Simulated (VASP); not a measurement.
## C (Diamond) with r2SCAN: from relaxation to properties

What structure and properties does r2SCAN give C (Diamond), and how near are they to the measured ones? The steps: relaxing cell and atoms (r2SCAN), single point with fields (r2SCAN), bands along the symmetry lines (r2SCAN), density of states (r2SCAN), vibrations at Γ (r2SCAN), elastic constants (r2SCAN), optical spectrum (r2SCAN), band structure (HSE06) and bands along the symmetry lines (TB-mBJ). The start is a cell from a database of measured crystal structures.

Calculated with VASP 6.6.1; r2SCAN; plane waves and PAW (C), in the first sound run; inputs show where later runs differ.

The experiments to compare with:

For C, diamond (commercial powder sealed under argon, after heating to 1000 K and fast cooling, 300 K), “Electron density and thermal motion of diamond at elevated temperatures” (2023, pmc:9813686) gives, by synchrotron powder X-ray diffraction: lattice constant a (cubic a, 300K data set after heating to 1000 K) 3.56718 ± 3e-06 Å [Measured after heating to 1000 K and fast cooling; wavelength calibrated on LaB6, its …].

“A Diamond Temperature Sensor Based on the Energy Level Shift of Nitrogen-Vacancy Color Centers” (2019, pmc:6915693) reports for C, diamond cubic, by confocal micro-Raman, 532 nm (homoepitaxial MPCVD diamond grown without added nitrogen gas, 300 K): Raman mode (first-order Raman line of diamond (zone-centre optical phonon)) 1332.6 cm⁻¹ [epitaxial CVD layer on HPHT type Ib diamond substrate; measurement temperature not stated …].

“Equation of state of cubic boron nitride at high pressures and temperatures” (2007, arxiv:cond-mat/0702656) quotes from earlier work for C, diamond (literature value): bulk modulus (B0 from Brillouin scattering) 444.8 ± 0.8 GPa [literature value, listed under carbon-12 diamond].

### 1. Set-up

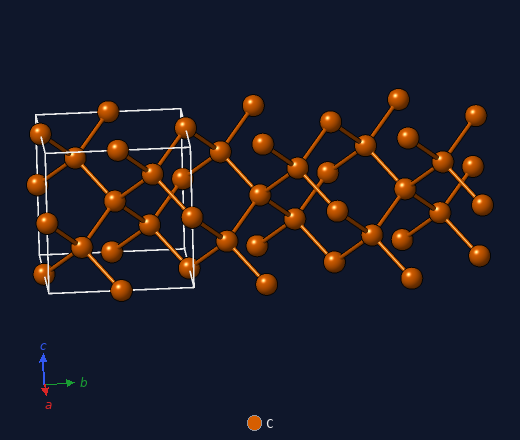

The cell as given, slightly off an axis (carbon orange). 1×3×1 cells are drawn. This picture shows the conventional cell, with its axes. Some periodic images of atoms are drawn too.

Coordinates:

```cif
data_structure
_symmetry_space_group_name_H-M 'Fd-3m:1'
_symmetry_Int_Tables_number 227
_cell_length_a 3.5667
_cell_length_b 3.5667
_cell_length_c 3.5667
_cell_angle_alpha 90.000
_cell_angle_beta 90.000
_cell_angle_gamma 90.000
_cell_volume 45.37
loop_
_atom_site_label
_atom_site_type_symbol
_atom_site_symmetry_multiplicity
_atom_site_Wyckoff_symbol
_atom_site_fract_x
_atom_site_fract_y
_atom_site_fract_z
_atom_site_occupancy
C1 C 8 b 0.00000 0.00000 0.50000 1
```

### 2. Relaxing cell and atoms (r2SCAN)

Properties are meant for the cell that this level of theory prefers, so cell and atoms are relaxed first (ISIF = 3) until forces and stress are small; EDIFFG sets the threshold. r2SCAN adds the kinetic-energy density, costs more than a GGA and is run with LASPH.

INCAR reads:

```
SYSTEM = C
PREC = Accurate
ENCUT = 520
EDIFF = 1E-06
NELM = 100
ISMEAR = 0
SIGMA = 0.05
LREAL = .FALSE.
ALGO = Normal
METAGGA = R2SCAN
LASPH = .TRUE.
NBANDS = 10
LORBIT = 11
LWAVE = .FALSE.
LCHARG = .FALSE.
KPAR = 2
IBRION = 2
NSW = 60
ISIF = 3
EDIFFG = -0.01
```

POSCAR reads:

```
C
1.0
    0.0000000000      1.7833700000      1.7833700000
    1.7833700000      0.0000000000      1.7833700000
    1.7833700000      1.7833700000      0.0000000000
C
2
Direct
    0.0000000000      0.0000000000      0.0000000000
    0.2500000000      0.2500000000      0.2500000000
```

KPOINTS reads:

```
Automatic mesh
0
Gamma
9 9 9
0 0 0
```

PAW data sets: C (PBE family, release 64).

Command:

```console
> mpirun -np 2 vasp_std
```

The program printed:

```text
[banner, memory and clock lines left out]
running    2 mpi-ranks, on    1 nodes
 distrk:  each k-point on    1 cores,    2 groups
 distr:  one band on    1 cores,    1 groups

 POSCAR found type information on POSCAR C
 POSCAR found :  1 types and       2 ions
|                                                                             |
|               ----> ADVICE to this user running VASP <----                  |
|                                                                             |
|     You enforced a specific xc type in the INCAR file but a different       |
|     [... a line on the potential file left out ...]
|     I HOPE YOU KNOW WHAT YOU ARE DOING!                                     |
|                                                                             |

 LDA part: xc-table for (None), standard interpolation
 POSCAR, INCAR and KPOINTS ok, starting setup
 FFT: planning ... GRIDC
 FFT: planning ... GRID_SOFT
 FFT: planning ... GRID
 WAVECAR not read
 entering main loop
       N       E                     dE             d eps       ncg     rms          rms(c)
DAV:   1    -0.244105077680E+01   -0.24411E+01   -0.50353E+03   718   0.811E+02
DAV:   2    -0.215899501135E+02   -0.19149E+02   -0.18622E+02   982   0.126E+02
DAV:   3    -0.219445483009E+02   -0.35460E+00   -0.35402E+00   816   0.139E+01
DAV:   4    -0.219451838874E+02   -0.63559E-03   -0.63556E-03   764   0.710E-01
DAV:   5    -0.219451846540E+02   -0.76654E-06   -0.76659E-06   794   0.235E-02    0.513E+00
DAV:   6    -0.197526572709E+02    0.21925E+01   -0.26383E-01   768   0.403E+00    0.384E+00
DAV:   7    -0.196557590441E+02    0.96898E-01   -0.25808E-01   740   0.391E+00    0.759E-01
DAV:   8    -0.196566477926E+02   -0.88875E-03   -0.36433E-03   782   0.567E-01    0.398E-01
DAV:   9    -0.196570049868E+02   -0.35719E-03   -0.15442E-04   760   0.155E-01    0.125E-02
DAV:  10    -0.196570052788E+02   -0.29196E-06   -0.28297E-06   828   0.147E-02
   1 F= -.19657005E+02 E0= -.19657005E+02  d E =-.196570E+02
 curvature:   0.00 expect dE= 0.000E+00 dE for cont linesearch  0.000E+00
 trial: gam= 0.00000 g(F)=  0.363E-48 g(S)=  0.596E-03 ort = 0.000E+00 (trialstep = 0.100E+01)
 search vector abs. value=  0.596E-03
 bond charge predicted
       N       E                     dE             d eps       ncg     rms          rms(c)
DAV:   1    -0.196568740501E+02    0.13094E-03   -0.10868E-02   752   0.923E-01    0.837E-02
DAV:   2    -0.196569671131E+02   -0.93063E-04   -0.21086E-04   728   0.133E-01    0.551E-02
DAV:   3    -0.196569455772E+02    0.21536E-04   -0.44132E-05   736   0.518E-02    0.587E-03
DAV:   4    -0.196569463507E+02   -0.77353E-06   -0.70846E-07   580   0.851E-03
   2 F= -.19656946E+02 E0= -.19656946E+02  d E =0.589281E-04
 trial-energy change:    0.000059  1 .order    0.000078   -0.000596    0.000751
 step:   0.4632(harm=  0.4422)  dis= 0.00000  next Energy=   -19.657145 (dE=-0.140E-03)
 bond charge predicted
       N       E                     dE             d eps       ncg     rms          rms(c)
DAV:   1    -0.196571298641E+02   -0.18429E-03   -0.30767E-03   752   0.490E-01    0.448E-02
DAV:   2    -0.196571573192E+02   -0.27455E-04   -0.60747E-05   722   0.711E-02    0.294E-02
DAV:   3    -0.196571483049E+02    0.90143E-05   -0.12553E-05   738   0.276E-02    0.315E-03
DAV:   4    -0.196571480556E+02    0.24932E-06   -0.20337E-07   398   0.457E-03
   3 F= -.19657148E+02 E0= -.19657148E+02  d E =-.142777E-03
 curvature:  -0.22 expect dE=-0.328E-07 dE for cont linesearch -0.328E-07
 trial: gam= 0.00000 g(F)=  0.541E-47 g(S)=  0.149E-06 ort =-0.941E-05 (trialstep = 0.893E+00)
 search vector abs. value=  0.149E-06
 reached required accuracy - stopping structural energy minimisation
```

It took 17 s on 2 MPI ranks of Intel Xeon Platinum 8259CL at 2.50GHz (Skylake/Cascade Lake), shared host; peak memory 0.23 GiB; 31 s of CPU time.

Lines that name or quote the potential files are left out of all logs, and their timing lines are given in words.

OUTCAR, selected parts (step 2):

```text
ion  position               nearest neighbor table
   1  0.000  0.000  0.000-   2 1.54   2 1.54   2 1.54   2 1.54
   2  0.250  0.250  0.250-   1 1.54   1 1.54   1 1.54   1 1.54

  LATTYP: Found a face centered cubic cell.
 ALAT       =     3.5667400000

 Subroutine GETGRP returns: Found 48 space group operations
 (whereof 24 operations were pure point group operations)

The static configuration has the point symmetry T_d .
 The point group associated with its full space group is O_h .

 Found     35 irreducible k-points:

   k-points           NKPTS =     35   k-points in BZ     NKDIM =     35   number of bands    NBANDS=     10

   dimension x,y,z NGX =    20 NGY =   20 NGZ =   20
   dimension x,y,z NGXF=    40 NGYF=   40 NGZF=   40

   ENCUT  =  520.0 eV  38.22 Ry    6.18 a.u.   4.69  4.69  4.69*2*pi/ulx,y,z

   NELECT =       8.0000    total number of electrons

 k-points in reciprocal lattice and weights: Automatic mesh
   0.00000000  0.00000000  0.00000000       0.001
   0.11111111  0.00000000  0.00000000       0.011
   0.22222222  0.00000000  0.00000000       0.011
   0.33333333  0.00000000  0.00000000       0.011
   0.44444444  0.00000000  0.00000000       0.011
   0.11111111  0.11111111  0.00000000       0.008
   0.22222222  0.11111111  0.00000000       0.033
   0.33333333  0.11111111  0.00000000       0.033
   0.44444444  0.11111111  0.00000000       0.033
[...]
-0.33333333  0.44444444  0.11111111       0.033
  -0.33333333  0.44444444  0.22222222       0.033

 average (electrostatic) potential at core
       1 -47.4013       2 -47.4013

 E-fermi :  10.0791

 k-point     1 :       0.0000    0.0000    0.0000
  band No.  band energies     occupation
      1     -12.9803      2.00000
      2       9.7574      2.00000
      3       9.7574      2.00000
      4       9.7574      2.00000
      5      15.6012      0.00000
      6      15.6012      0.00000
      7      15.6012      0.00000
      8      23.6485      0.00000
      9      30.1927      0.00000
    ...

 k-point     2 :       0.1111    0.0000    0.0000
  band No.  band energies     occupation
      1     -12.6226      2.00000
      2       7.6141      2.00000
      3       9.1833      2.00000
      4       9.1833      2.00000
      5      16.3567      0.00000
      6      16.3567      0.00000
      7      16.7792      0.00000
      8      24.0057      0.00000
      9      30.7686      0.00000
    ...

 k-point     3 :       0.2222    0.0000    0.0000
  band No.  band energies     occupation
      1     -11.5587      2.00000
      2       3.7426      2.00000
      3       8.1373      2.00000
      4       8.1373      2.00000
      5      17.6824      0.00000
      6      17.6824      0.00000
      7      18.0650      0.00000
      8      24.9604      0.00000
      9      31.5988      0.00000
    ...

  Total        0.0014331      0.0014331      0.0014331     -0.0000000      0.0000000     -0.0000000
  in kB        0.2030323      0.2030323      0.2030323     -0.0000000      0.0000000     -0.0000000
  external PRESSURE =       0.2030323 kB  Pullay stress =       0.0000000 kB

  energy-cutoff  :      520.00
  volume of cell :       11.31
      direct lattice vectors                 reciprocal lattice vectors
     0.000000000  1.781562129  1.781562129    -0.280652576  0.280652576  0.280652576
     1.781562129 -0.000000000  1.781562129     0.280652576 -0.280652576  0.280652576
     1.781562129  1.781562129  0.000000000     0.280652576  0.280652576 -0.280652576

 POSITION                                       TOTAL-FORCE (eV/Angst)
 -----------------------------------------------------------------------------------
      0.00000      0.00000      0.00000        -0.000000      0.000000      0.000000
      0.89078      0.89078      0.89078         0.000000     -0.000000     -0.000000
 -----------------------------------------------------------------------------------
    total drift:                                0.000000      0.000000      0.000000

  FREE ENERGIE OF THE ION-ELECTRON SYSTEM (eV)
  ---------------------------------------------------
  free  energy   TOTEN  =       -19.6571480556 eV

  energy  without entropy=      -19.6571480556  energy(sigma->0) =      -19.65714806

 reached required accuracy - stopping structural energy minimisation

 total charge
# of ion       s       p       d       tot
------------------------------------------
    1        0.846   1.741   0.000   2.587
    2        0.846   1.741   0.000   2.587
--------------------------------------------------
tot          1.692   3.482   0.000   5.174

[... 3 further parts left out ...]
```

CONTCAR:

```
C
   1.00000000000000
     0.0000000000000000    1.7815621285122536    1.7815621285122536
     1.7815621285122536   -0.0000000000000000    1.7815621285122536
     1.7815621285122536    1.7815621285122536    0.0000000000000000
  C
     2
Direct
     0.0000000000000000    0.0000000000000000    0.0000000000000000
     0.2500000000000000    0.2500000000000000    0.2500000000000000
```

The gap is read on the k-mesh alone, so it is an upper bound where the band edges lie off the mesh. The PAW data sets were made with PBE, which is usual practice but a small mismatch for other functionals. The run keeps the 48 symmetry operations of its start, so it cannot find a distortion of lower symmetry.

Step by step:

```tsv
step	energy less that of the first step (eV)	largest force (eV/Å)	pressure (GPa)	volume (Å³)
1	0.0000	0.0000	-1.28	11.34
2	0.0001	0.0000	1.63	11.27
3	-0.0001	0.0000	0.02	11.31
```

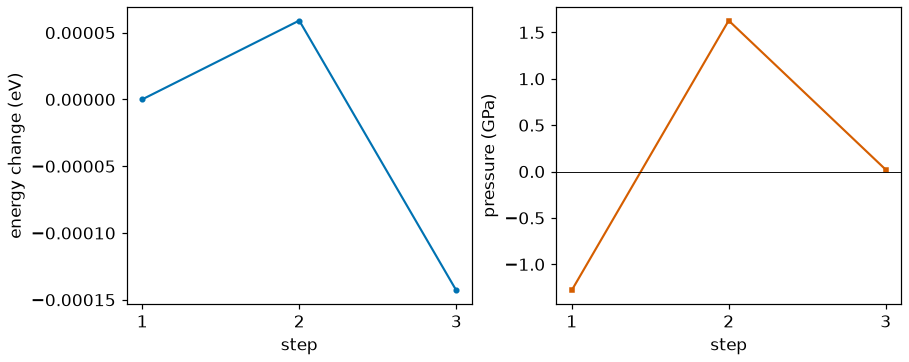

Energy and pressure along the relaxation.

```tsv
conventional cell, symmetrised	before	after	change
a (Å)	3.567	3.563	-0.1 %
b (Å)	3.567	3.563	-0.1 %
c (Å)	3.567	3.563	-0.1 %
volume (Å³/atom)	5.67	5.65	-0.3 %
```

Final coordinates:

```xyz
2
Lattice="0.0000 1.7816 1.7816 1.7816 0.0000 1.7816 1.7816 1.7816 0.0000" Properties=species:S:1:pos:R:3 pbc="T T T"
C     0.0000    0.0000    0.0000
C     0.8908    0.8908    0.8908
```

This step gave:

```yaml
electrons: 8
bands: 10
irreducible_k_points: 35
symmetry_operations: 48
free_energy_toten: -19.66 eV
fermi_energy: 10.08 eV
pressure: 0.02030 GPa
metallic: no
valence_top_at_k: 0, 0, 0
conduction_bottom_at_k: 0.3333, 0.3333, 0
least_direct_gap_at_k: 0, 0, 0
scf_cycles_over_all_ionic_steps: 18
gap_on_the_k_mesh: 4.349 eV
least_direct_gap_on_the_k_mesh: 5.844 eV
```

It ends with forces that vanish by symmetry and a pressure of 0.02 GPa. The volume lies -0.3 % from that of the database's start, which holds the thermal and zero-point expansion of its experiment.

### 3. Single point with fields (r2SCAN)

A single point on the relaxed cell gives a clean self-consistent state, with density, ELF and potential written out.

INCAR: that of step 2 with these lines changed.

```diff
@@ -14,7 +14,5 @@
 LWAVE = .FALSE.
-LCHARG = .FALSE.
-KPAR = 2
-IBRION = 2
-NSW = 60
-ISIF = 3
-EDIFFG = -0.01
+LCHARG = .TRUE.
+ISIF = 2
+LELF = .TRUE.
+LVHAR = .TRUE.
```

POSCAR reads:

```
C
1.0
    0.0000000000      1.7815621285      1.7815621285
    1.7815621285      0.0000000000      1.7815621285
    1.7815621285      1.7815621285      0.0000000000
C
2
Direct
    0.0000000000      0.0000000000      0.0000000000
    0.2500000000      0.2500000000      0.2500000000
```

KPOINTS is that of step 2.

Command:

```console
> mpirun -np 2 vasp_std
```

The program printed:

```text
[banner, memory and clock lines left out]
running    2 mpi-ranks, on    1 nodes
 distrk:  each k-point on    2 cores,    1 groups
 distr:  one band on    1 cores,    2 groups

 POSCAR found type information on POSCAR C
 POSCAR found :  1 types and       2 ions
 [... a notice as in an earlier step ...]

 LDA part: xc-table for (None), standard interpolation
 POSCAR, INCAR and KPOINTS ok, starting setup
 FFT: planning ... GRIDC
 FFT: planning ... GRID_SOFT
 FFT: planning ... GRID
 WAVECAR not read
 entering main loop
       N       E                     dE             d eps       ncg     rms          rms(c)
DAV:   1    -0.323780186337E+01   -0.32378E+01   -0.50002E+03   732   0.818E+02
DAV:   2    -0.216026316272E+02   -0.18365E+02   -0.17879E+02   974   0.126E+02
DAV:   3    -0.219482759577E+02   -0.34564E+00   -0.34487E+00   804   0.134E+01
DAV:   4    -0.219489471092E+02   -0.67115E-03   -0.67113E-03   784   0.719E-01
DAV:   5    -0.219489479543E+02   -0.84508E-06   -0.84506E-06   786   0.238E-02    0.515E+00
DAV:   6    -0.197536477474E+02    0.21953E+01   -0.26567E-01   776   0.405E+00    0.386E+00
DAV:   7    -0.196558343126E+02    0.97813E-01   -0.26002E-01   742   0.393E+00    0.766E-01
DAV:   8    -0.196567398389E+02   -0.90553E-03   -0.36640E-03   784   0.569E-01    0.401E-01
DAV:   9    -0.196570974964E+02   -0.35766E-03   -0.15448E-04   756   0.155E-01    0.125E-02
DAV:  10    -0.196570977936E+02   -0.29718E-06   -0.28565E-06   826   0.148E-02
   1 F= -.19657098E+02 E0= -.19657098E+02  d E =-.102238E-21
```

Wall time 9.4 s (2 MPI ranks); peak memory 0.21 GiB; 16 s of CPU time.

Parts of OUTCAR (step 3):

```text
  LATTYP: Found a face centered cubic cell.
 ALAT       =     3.5631242570

 Found     35 irreducible k-points:

   ENCUT  =  520.0 eV  38.22 Ry    6.18 a.u.   4.68  4.68  4.68*2*pi/ulx,y,z

   NELECT =       8.0000    total number of electrons

 E-fermi :  10.0789

 k-point     1 :       0.0000    0.0000    0.0000
  band No.  band energies     occupation
      1     -12.9808      2.00000
      2       9.7565      2.00000
      3       9.7565      2.00000
      4       9.7565      2.00000
      5      15.6006      0.00000
      6      15.6007      0.00000
      7      15.6007      0.00000
      8      23.6474      0.00000
      9      30.1917      0.00000
    ...

 k-point     2 :       0.1111    0.0000    0.0000
  band No.  band energies     occupation
      1     -12.6231      2.00000
      2       7.6134      2.00000
      3       9.1825      2.00000
      4       9.1825      2.00000
      5      16.3561      0.00000
      6      16.3561      0.00000
      7      16.7785      0.00000
      8      24.0047      0.00000
      9      30.7675      0.00000
    ...

  Total        0.0056967      0.0056967      0.0056967      0.0000000     -0.0000000      0.0000000
  in kB        0.8070539      0.8070539      0.8070539      0.0000000     -0.0000000      0.0000000
  external PRESSURE =       0.8070539 kB  Pullay stress =       0.0000000 kB

  energy-cutoff  :      520.00
  volume of cell :       11.31
      direct lattice vectors                 reciprocal lattice vectors
     0.000000000  1.781562129  1.781562129    -0.280652576  0.280652576  0.280652576
     1.781562129  0.000000000  1.781562129     0.280652576 -0.280652576  0.280652576
     1.781562129  1.781562129  0.000000000     0.280652576  0.280652576 -0.280652576

 POSITION                                       TOTAL-FORCE (eV/Angst)
 -----------------------------------------------------------------------------------
      0.00000      0.00000      0.00000         0.000000     -0.000000      0.000000
      0.89078      0.89078      0.89078        -0.000000      0.000000     -0.000000
 -----------------------------------------------------------------------------------
    total drift:                                0.000000      0.000000      0.000000

  FREE ENERGIE OF THE ION-ELECTRON SYSTEM (eV)
  ---------------------------------------------------
  free  energy   TOTEN  =       -19.6570977936 eV

  energy  without entropy=      -19.6570977936  energy(sigma->0) =      -19.65709779

 total charge
# of ion       s       p       d       tot
------------------------------------------
    1        0.846   1.741   0.000   2.587
    2        0.846   1.741   0.000   2.587
--------------------------------------------------
tot          1.692   3.483   0.000   5.174

[... 6 parts as in an earlier step ...]

[... 5 further parts left out ...]
```

Numbers from this step:

```yaml
scf_cycles: 10
pressure: 0.08071 GPa
gap_on_the_k_mesh: 4.350 eV
```

Valence electrons inside each PAW sphere by angular momentum. Sphere charges, by row:

```tsv
atom	s (e)	p (e)	d (e)	tot (e)
C1	0.846	1.741	0	2.587
C2	0.846	1.741	0	2.587
```

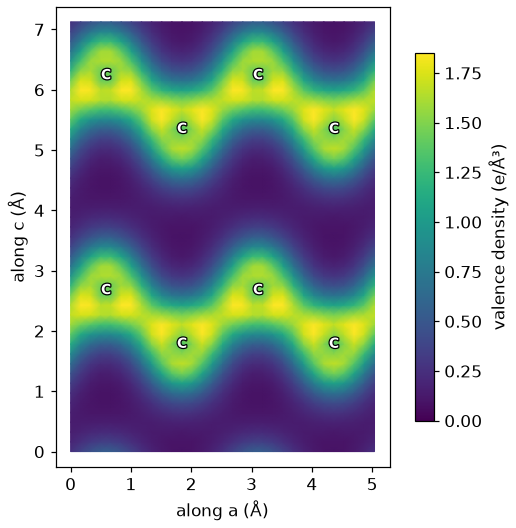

Valence density in the ac plane of a cell with a along [110], b along [-110] and c along [001] of the cube at fractional y = 0.000, with atoms of C within 0.2 Å of it. It is the smooth field of the valence electrons, not physical close to the nuclei. The map starts off the cell's origin, so that atoms lie inside it.

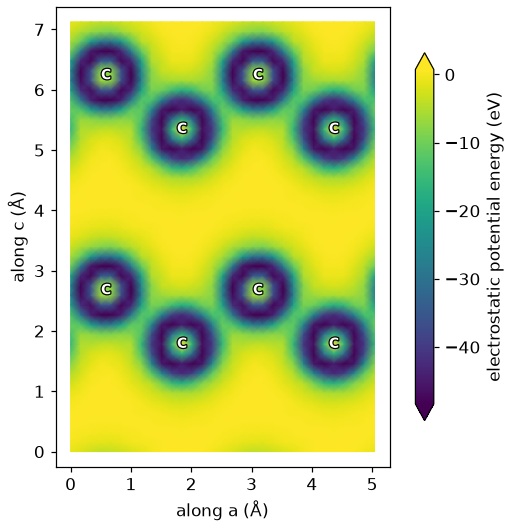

Electrostatic potential energy in the ac plane of a cell with a along [110], b along [-110] and c along [001] of the cube at fractional y = 0.000, with atoms of C within 0.2 Å of it. With pseudopotentials it is smooth inside the atoms' cores, unlike the true potential. The map starts off the cell's origin, so that atoms lie inside it.

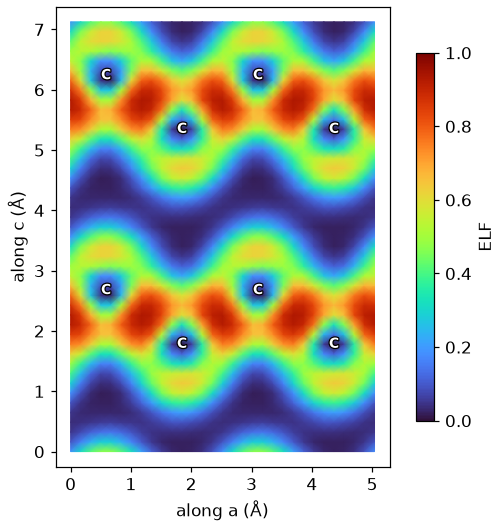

ELF in the ac plane of a cell with a along [110], b along [-110] and c along [001] of the cube at fractional y = 0.000, with atoms of C within 0.2 Å of it. It is the smooth field of the valence electrons, not physical close to the nuclei. The map starts off the cell's origin, so that atoms lie inside it.

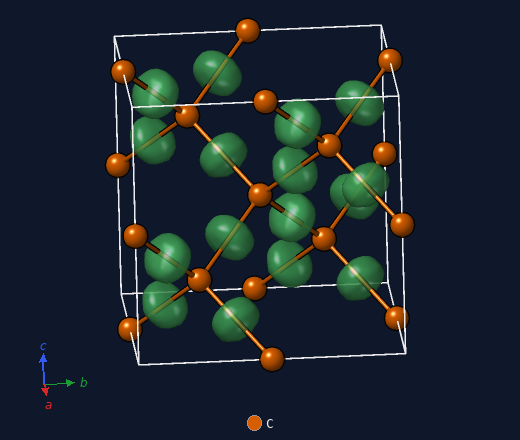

Surface of ELF = 0.85.

In this run the pressure is 0.08 GPa, small enough to go on.

[end of part 1 of 4]

[Lines on the potential files, build, host, timing and source positions are cut from VASP's logs without a mark.]

[Logs are printed without paths, hosts, clocks, repeated set-up lines and the standing remarks that a program may print on its own settings, such as how far it seeks lower states.]

[Hosts, paths, dates, database ids (printed as entryN), source tags and the programs' standing remarks are cut or masked in the printed files.]

[A measured line is paired with the nearest computed mode of its activity, which favours agreement.]

[In band tables of VASP the shares of atoms and orbitals are scaled to a sum of 1 inside the atoms' spheres.]
